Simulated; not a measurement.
# The vacancy V_O in ZnO (P6_3mc) at charge +2, part 2 of 2

Aim: the structure, spin and electronic states of V_O in ZnO (P6_3mc) with charge +2. The model is a cell of 72 host atoms with 1 O taken out.

Plane-wave PAW DFT, r2SCAN and PBEsol; relaxation and single points of a defect supercell at fixed charge in a uniform background.

So far: Set-up; Relaxation, r2SCAN.

## Step 2: Relaxation, r2SCAN (continued)

Level of this step: plane-wave PAW DFT, r2SCAN; relaxation of all atoms of a defect supercell at fixed charge in a uniform background; PAW set soft_1.

Step by step:

```tsv
step	energy less that of the first step (eV)	largest force component (eV/Å)
1	0.0000	1.6454
2	-1.3223	1.1667
3	-2.3792	0.3544
4	-2.4793	0.0482
5	-2.4819	0.0157
```

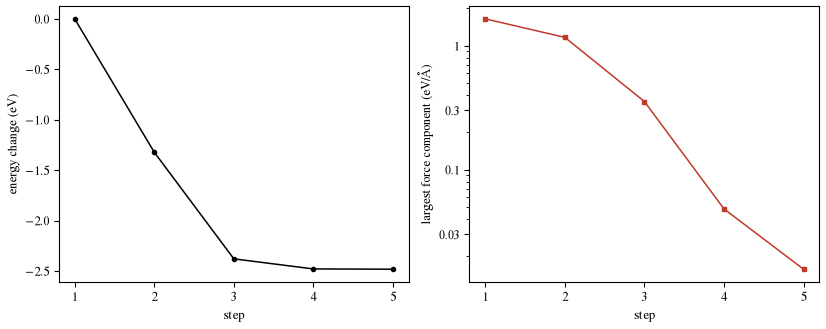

Energy and largest force along the relaxation.

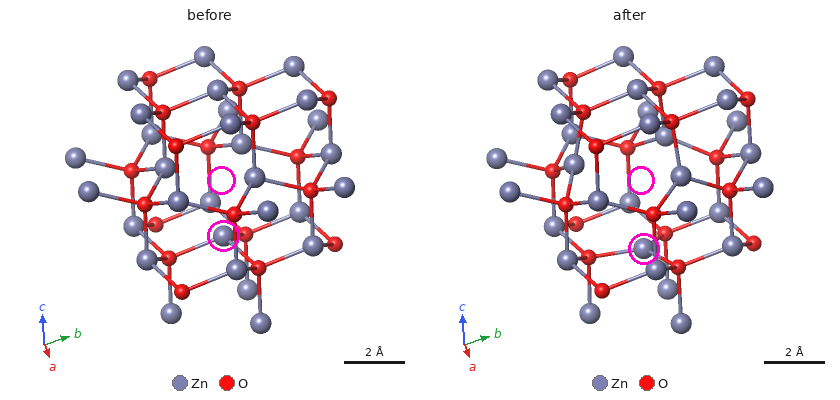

Before and after: the atoms that start within 5 Å of the centre. Zn33, which moves most, is ringed if it is among them. A ring with no atom in it marks the empty centre.

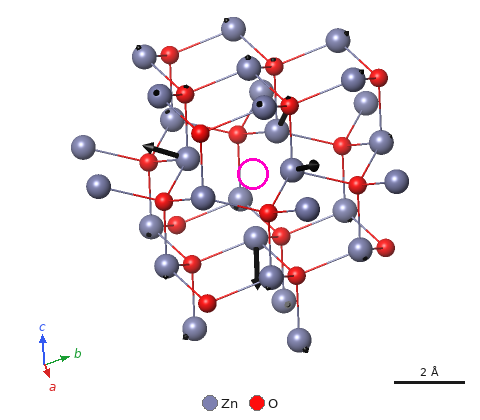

Displacements in the relaxation from the typed sites near the centre, exaggerated, the mean shift taken out; the longest in the cell stands for 0.47 Å. A ring marks the centre wherever it is empty.

The atoms that moved most (Å, from the sites as typed, ahead of the random displacement, the mean shift of all atoms taken out):

```tsv
atom	dx	dy	dz	length
Zn33	0.003	-0.002	-0.474	0.474
Zn37	-0.333	0.193	0.156	0.415
Zn30	-0.004	-0.378	0.153	0.408
Zn61	0.325	0.191	0.154	0.407
Zn34	-0.048	0.028	-0.042	0.070
Zn26	-0.004	-0.050	-0.043	0.066
O38	-0.003	0.002	0.066	0.066
Zn57	0.041	0.028	-0.042	0.065
```

The largest force component ends at 0.0157 eV/Å, within the tolerance of 0.02 eV/Å. The energy fell by 2.48 eV, counted from the randomly displaced start.

The atoms nearest to the centre after the run:

```tsv
atom	distance (Å)
Zn30	2.374
Zn61	2.381
Zn37	2.386
Zn33	2.451
O35	3.211
O28	3.212
O59	3.215
O27	3.218
O3	3.221
O58	3.224
O11	3.224
O32	3.228
O39	3.228
O66	3.229
O42	3.229
O63	3.233
```

## Step 3: Single point on the relaxed structure

Defect states can disperse in a cell of this size, so the energy is taken again at a 2×2×2 shifted mesh, on the relaxed structure. This run also reports how far each state near the gap is spread.

The sampling is now a 2×2×2 shifted mesh.

The input, qp2.point/input.yaml:

```yaml
crystal:
  checkpoint: "../qp2.relax.run"
  host: checkpoint
total_charge: 2
basis:
  ecutwfc: 500
  xc_grid: 2
hamiltonian:
  xc: r2scan
  pseudopotentials: { kind: paw, paw: { folder: soft_1 } }
kpoints:
  mp_grid: { grid: [2, 2, 2], shift: [0.5, 0.5, 0.5] }
scf:
  occupations: { method: fermi_dirac, width: 0.01 }
  max_iter: 60
output:
  forces: true
  eigenvalues: true
  charged_corrections:
    epsilon: [5.3, 5.3, 5.34]
    static_epsilon: [10.07, 10.07, 10.93]
    defect_position: [0.555556, 0.444444, 0.439946]
  eigenstates: { localisation: true }
  populations: true
  band_densities: [{ bands: [v1, v1] }, { bands: [c1, c1] }]
  write_density: true
  write_potential: true
  volumetric_format: npy
checkpoint:
  read: "../qp2.relax.run"
  write: "../qp2.point.run"
  compress: false
  write_wavefunctions: false
  write_every: 100000
```

On the command line:

```
dft run input.yaml --threads 4 --pin off --max-ram 15073MiB --backend cpu --events-out ev --progress --plain --runs-dir out
```

Numbers of over 12 decimals in the logs are rounded to 6 here.

The program printed:

```text
[...]
crystal.checkpoint: the structure is that of <dir>, a `relax` run, at its step 5: its result, under r2scan at a charge of 2 e; 71 atoms read, 0 with a starting moment; crystal.structure_sha256 for this input is
[...]
Crystal: 71 atoms, lattice volume = 850.248 Å³
Basis set: ecut = 500 eV, 21561 PW (Γ), exchange–correlation on 144×144×160 points (8 copies of the dense FFT grid, shifted against one another)
Bands: 391, of which v1, the nominal top of the filled ones, is band 320 counted from 1 (319 counted from 0)
Symmetry: 1 space group operations
[...]
k-points: 4 of 8 (time reversal used)
[...]
Stability of the state it starts from, as read at its close in the unpolarized treatment: not read negative (Ritz values of 1 − χ₀K, real part plus size of imaginary part, from 1.0 to 1.1, by its mixing steps under no symmetry)
[...]
SCF iter   8: F=-139663.214617 eV  HF=-139663.214617 eV  |F-HF|=3.70e-9  |Δ(HF+E_count)|=   9.66e-9  Δρ=1.02e-6  dr2=1.36e-8  dr2_τ=1.79e-10  ethr=1.56e-11  ⟨swp⟩=8.8  Hψ=9660  notcnv=0
SCF 1 converged in 8 iterations: F = -139663.214617 eV  dr2 = 1.36e-8
[...]
SCF converged after 8 iterations
Free energy (F): -139663.214617 eV
[...]
Internal energy: -139663.214617 eV  (E = F + TS)
E sigma→0 (E₀):  -139663.214617 eV
Fermi energy:    7.696239 eV
[...]
--- Forces (eV/Å), atoms counted from 1 ---
  atom   1  Zn    -0.01348742     0.00332869     0.01507841
  atom   2  Zn     0.00899500    -0.00819582     0.01005490
  atom   3  O      0.00313560     0.00276304    -0.00683024
  [... 23 atoms left out ...]
  atom  27  O     -0.00539141    -0.00563709    -0.00776135
  atom  28  O      0.01064822     0.00712838    -0.01249304
  [... 1 atom left out ...]
  atom  30  Zn     0.00459413    -0.00114583     0.01043240
  [... 2 atoms left out ...]
  atom  33  Zn     0.00484544     0.00037828    -0.01440059
  [... 1 atom left out ...]
  atom  35  O     -0.00877888     0.00351172    -0.00661029
  [... 1 atom left out ...]
  atom  37  Zn     0.00664052    -0.00498600     0.00006739
  [... 20 atoms left out ...]
  atom  58  O     -0.00195681     0.01032542    -0.00577814
  atom  59  O     -0.00399020    -0.01134311    -0.01372456
  [... 1 atom left out ...]
  atom  61  Zn     0.00735114    -0.00269728     0.00791378
  [... 10 atoms left out ...]
  max |Σ_I F_I| component: 2.43e-2 eV/Å
[...]
F Makov-Payne    = n/a  (the rows are of the electrons' constant alone; dft place-levels tells what screens the charge)
[...]
--- Band table (eV) ---
[...]
[... further k-points left out ...]
--- Löwdin populations: 71 sites ---
  site symbol       q [e]
     0     Zn     10.5042
     1     Zn     10.5090
     2      O      7.2955
  [... 23 atoms left out ...]
    26      O      7.2958
    27      O      7.2995
  [... 1 atom left out ...]
    29     Zn     10.5627
  [... 2 atoms left out ...]
    32     Zn     10.5555
  [... 1 atom left out ...]
    34      O      7.2996
  [... 1 atom left out ...]
    36     Zn     10.5626
  [... 20 atoms left out ...]
    57      O      7.2958
    58      O      7.2995
  [... 1 atom left out ...]
    60     Zn     10.5627
  [... 10 atoms left out ...]
  spilling = 0.009052 (of n_electrons = 640.000000)
--- Band densities, each state counted as filled ---
  window                                       electrons  max residual (eV)  cut levels
  bands: [v1, v1]                               2.000000             2.8e-9           0
  bands: [c1, c1]                               2.000000             1.6e-4           0
```

Wall time 2.7 min (4 threads of Arm Neoverse V2, shared host); peak memory 7.2 GiB.

Under r2SCAN at a 2×2×2 shifted mesh the largest force component on this structure is 0.02 eV/Å.

States next to the filling edge at the first k-point, on the run's own zero (eigenstates.tsv). The participation number counts the atoms that a state is spread over, of 71; bands count from 0.

```tsv
spin	band	energy (eV)	occupation	participation	largest share on	share
both	314	6.374	2.00	47.7	O4	0.05
both	315	6.435	2.00	54.2	O15	0.04
both	316	6.450	2.00	53.2	O15	0.04
both	317	6.460	2.00	51.2	O31	0.05
both	318	6.590	2.00	52.9	O50	0.04
both	319	6.681	2.00	47.3	O23	0.04
both	320	9.047	0.00	27.5	Zn37	0.09
both	321	9.742	0.00	42.7	Zn61	0.07
both	322	10.221	0.00	54.4	Zn37	0.05
both	323	10.346	0.00	52.9	Zn33	0.05
both	324	10.903	0.00	55.9	Zn18	0.04
```

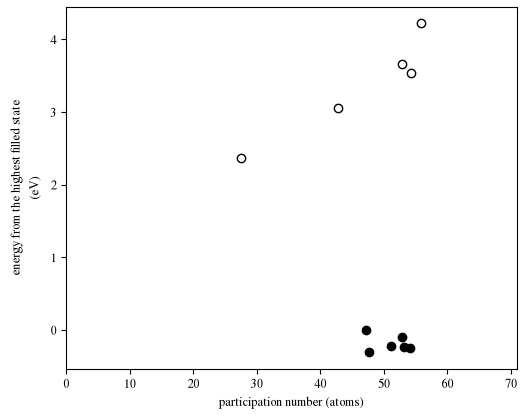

States next to the filling edge at the first k-point: energy against spread. Filled marks are occupied, open marks empty.

Under r2SCAN at the first k-point of a 2×2×2 shifted mesh, the highest filled state is spread over 47 of 71 atoms, and the lowest empty one, 2.37 eV above it, is spread over 27 of 71 atoms.

Valence electrons by atom (Löwdin), nearest atoms first, with the excess over far atoms of the same element, which can also hold differences between inequivalent host sites (the log counts sites from 0):

```tsv
atom	distance from the centre (Å)	electrons	excess
Zn30	2.37	10.563	0.048
Zn61	2.38	10.563	0.048
Zn37	2.39	10.563	0.048
Zn33	2.45	10.555	0.041
O35	3.21	7.300	-0.006
O28	3.21	7.299	-0.006
O59	3.22	7.299	-0.006
O27	3.22	7.296	-0.010
```

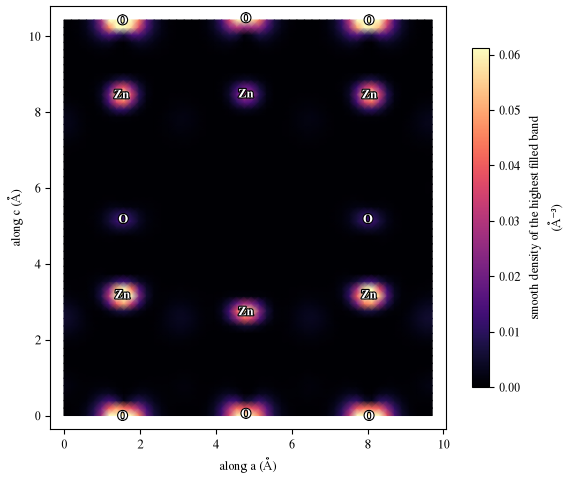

Smooth density of the highest filled band in the ac plane at fractional y = 0.444, through the centre, with atoms of Zn and O within 0.45 Å of it.

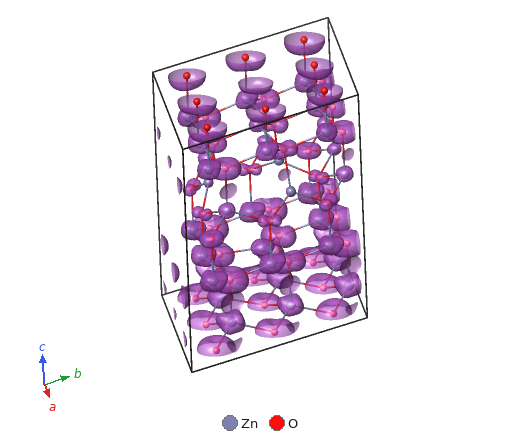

Surface of smooth density of the highest filled band = 0.0086 Å⁻³, which holds about 70 % of the integral of its size.

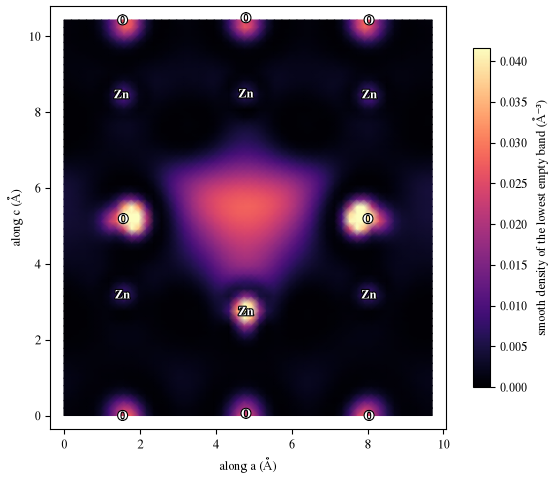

Smooth density of the lowest empty band in the ac plane at fractional y = 0.444, through the centre, with atoms of Zn and O within 0.45 Å of it.

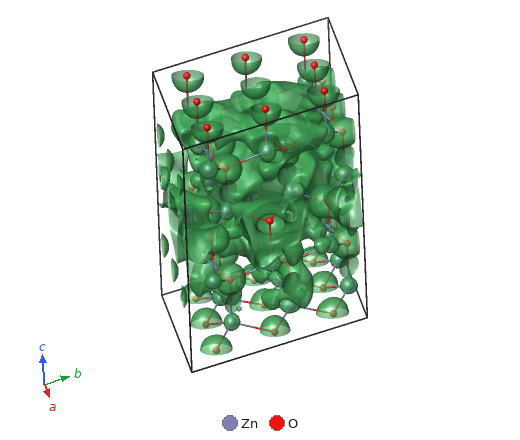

Surface of smooth density of the lowest empty band = 0.0018 Å⁻³, which holds about 70 % of the integral of its size.

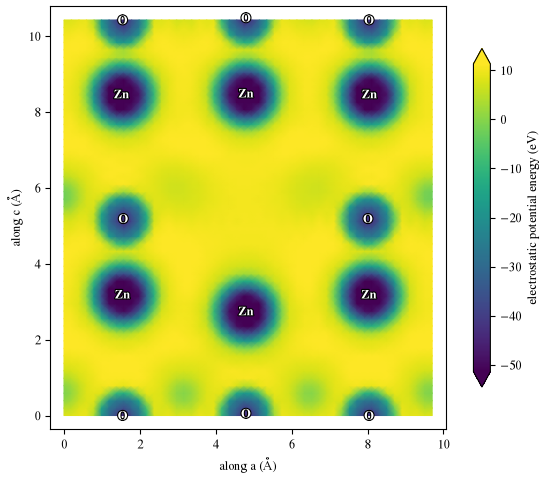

Electrostatic potential energy in the ac plane at fractional y = 0.444, through the centre, with atoms of Zn and O within 0.45 Å of it. With pseudopotentials it is smooth inside the atoms' cores, unlike the true potential.

## Step 4: Single point on the relaxed structure, PBEsol

PBEsol on the same structure is run to see how far the result rests on the functional, though not on the errors that semilocal functionals share; the sampling changes too, to one point at (¼, ¼, ¼), so differences hold both changes. This run also reports how far each state near the gap is spread.

The sampling is now one point at (¼, ¼, ¼).

The input, qp2.pbesol/input.yaml:

```yaml
crystal:
  checkpoint: "../qp2.relax.run"
  host: checkpoint
total_charge: 2
basis:
  ecutwfc: 420
  xc_grid: 2
hamiltonian:
  xc: pbesol
  pseudopotentials: { kind: paw, paw: { folder: soft_1 }, xc_functional: pbe }
kpoints:
  mp_grid: { grid: [1, 1, 1], shift: [0.25, 0.25, 0.25] }
scf:
  occupations: { method: fermi_dirac, width: 0.01 }
  max_iter: 60
output:
  forces: true
  eigenvalues: true
  charged_corrections:
    epsilon: [5.3, 5.3, 5.34]
    static_epsilon: [10.07, 10.07, 10.93]
    defect_position: [0.555556, 0.444444, 0.439946]
  eigenstates: { localisation: true }
  populations: true
  band_densities: [{ bands: [v1, v1] }, { bands: [c1, c1] }]
  write_density: true
  write_potential: true
  volumetric_format: npy
checkpoint:
  write: "../qp2.pbesol.run"
  compress: false
  write_wavefunctions: false
  write_every: 100000
```

The program printed:

```text
[...]
Crystal: 71 atoms, lattice volume = 850.248 Å³
Basis set: ecut = 420 eV, 16571 PW (Γ), exchange–correlation on 144×144×144 points (8 copies of the dense FFT grid, shifted against one another)
Bands: 391, of which v1, the nominal top of the filled ones, is band 320 counted from 1 (319 counted from 0)
Symmetry: 1 space group operations
[...]
k-points: 1
[...]
SCF iter   1: F=—  HF=-137793.278826 eV  |F-HF|=—  |Δ(HF+E_count)|=         —  Δρ=1.21e-1  dr2=6.80e1  ethr=3.10e-3  ⟨swp⟩=6.0  Hψ=1673  notcnv=0  defer=5
[...]
SCF iter  14: F=-137771.079572 eV  HF=-137771.079572 eV  |F-HF|=5.20e-8  |Δ(HF+E_count)|=   5.76e-8  Δρ=3.23e-6  dr2=5.94e-8  ethr=1.56e-11  ⟨swp⟩=17.0  Hψ=3657  notcnv=0
SCF 1 converged in 14 iterations: F = -137771.079572 eV  dr2 = 5.94e-8
[...]
SCF converged after 14 iterations
Free energy (F): -137771.079572 eV
[...]
[... 1 atom left out ...]
  atom  61  Zn     0.03355404     0.02154968     0.02835529
  [... 10 atoms left out ...]
  max |Σ_I F_I| component: 1.10e-4 eV/Å
[...]
--- Band table (eV) ---
[...]
--- Löwdin populations: 71 sites ---
  site symbol       q [e]
     0     Zn     10.5427
     1     Zn     10.5476
     2      O      7.2457
  [... 23 atoms left out ...]
    26      O      7.2444
    27      O      7.2484
  [... 1 atom left out ...]
    29     Zn     10.5987
  [... 2 atoms left out ...]
    32     Zn     10.5934
  [... 1 atom left out ...]
    34      O      7.2483
  [... 1 atom left out ...]
    36     Zn     10.6007
  [... 20 atoms left out ...]
    57      O      7.2446
    58      O      7.2481
  [... 1 atom left out ...]
    60     Zn     10.5988
  [... 10 atoms left out ...]
  spilling = 0.009734 (of n_electrons = 640.000000)
--- Band densities, each state counted as filled ---
  window                                       electrons  max residual (eV)  cut levels
  bands: [v1, v1]                               2.000000             1.2e-9           0
  bands: [c1, c1]                               2.000000             3.0e-4           0
[key lines of the parts left out:]
Fermi energy:    7.895927 eV
```

The job ended after 37 s (4 threads; peak memory 1.9 GiB).

Under PBEsol at one point at (¼, ¼, ¼) the largest force component on this structure is 0.05 eV/Å.

Under PBEsol at one point at (¼, ¼, ¼), the highest filled state is spread over 48 of 71 atoms, and the lowest empty one, 2.03 eV above it, is spread over 40 of 71 atoms.

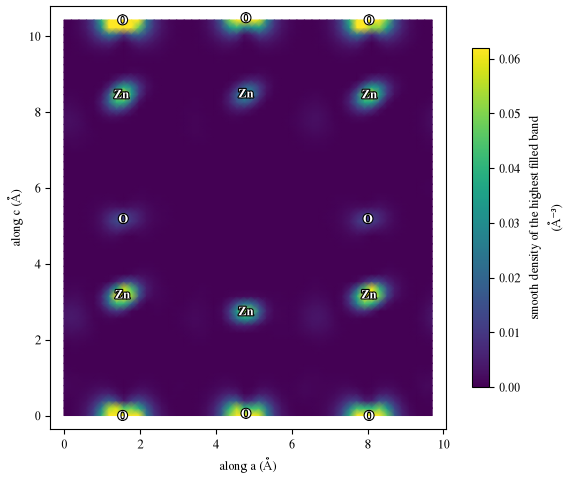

Smooth density of the highest filled band in the ac plane at fractional y = 0.444, through the centre, with atoms of Zn and O within 0.45 Å of it.

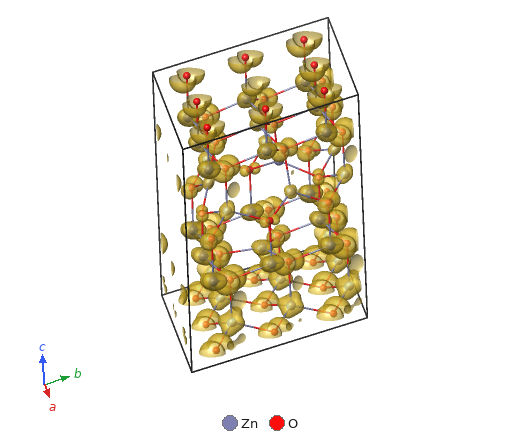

Surface of smooth density of the highest filled band = 0.0098 Å⁻³, which holds about 70 % of the integral of its size.

From the caveats of place-levels on the r2SCAN run of this state at a 2×2×2 shifted mesh, each cut to its opening words:

- charge +2: it parts from the run at its places by a charge that spreads by about 2.2 Å along one vector (1.5 Å or more is wide), by its potential at epsilon [5.3, 5.3, [...]
- charge +2: its alignment with the host at atomic sites is doubtful: the mean over the far sites moves by -0.0588 eV from their farther parts to their nearer, more than [...]

## Step 5: Results

```
charge                                                                     : +2
total moment                                                               : none, the run has no spin polarisation
energy gained in the first finished relaxation of this state as set up     : 2.48 eV, from the randomly displaced start
largest displacement from the ideal sites (r2SCAN)                         : 0.47 Å
atoms nearest to the centre (r2SCAN)                                       : Zn 2.37, Zn 2.38, Zn 2.39, Zn 2.45, O 3.21, O 3.21, O 3.22, O 3.22, O 3.22, O 3.22, O 3.22, O 3.23, O 3.23, O 3.23 Å
highest filled state at the first k-point (r2SCAN, 2×2×2 shifted mesh)     : spread over 47 of 71 atoms
lowest empty state at the first k-point (r2SCAN, 2×2×2 shifted mesh)       : 2.37 eV above it, spread over 27 of 71 atoms
highest filled state at the first k-point (PBEsol, one point at (¼, ¼, ¼)) : spread over 48 of 71 atoms
lowest empty state at the first k-point (PBEsol, one point at (¼, ¼, ¼))   : 2.03 eV above it, spread over 40 of 71 atoms
```

At charge +2 the cell relaxes by 2.48 eV from its start (a figure that depends in part on that start) in its first finished relaxation; after the last one (r2SCAN) atoms stand up to 0.47 Å from the ideal sites; at the first k-point (r2SCAN, 2×2×2 shifted mesh) the highest filled state is spread over 47 of 71 atoms and the lowest empty one lies 2.37 eV above it. place-levels (r2SCAN) holds charge +2 at 0 μB, and puts (+2/+1) at 0.95 eV (no change of the lowest state) above the valence top, with a gap of 1.23 eV. The energy fell by 2.482 eV from the randomly displaced start; against the sites as typed, Zn33 ends farthest off, by 0.47 Å, once the mean shift is taken out. Against a neutral run at the same places, place-levels reads the difference in charge as wide (2.16 Å where it is widest against the cell, wide from 1.46 Å); the carrier so read can be that of either run. Limits (r2SCAN results): r2SCAN makes the gap too small and tends to spread out bound carriers.

[Logs are printed without paths, hosts, clocks, repeated set-up lines and the standing remarks that a program may print on its own settings, such as how far it seeks lower states.]

[Hosts, paths, dates, database ids (printed as entryN), source tags and the programs' standing remarks are cut or masked in the printed files.]

[A defect's name tells the site on which it was built; relaxed atoms can leave that site.]

[For some hosts the program warned that the k-mesh of the response run may be too coarse for force constants and the static dielectric constant; such warnings are not shown here.]
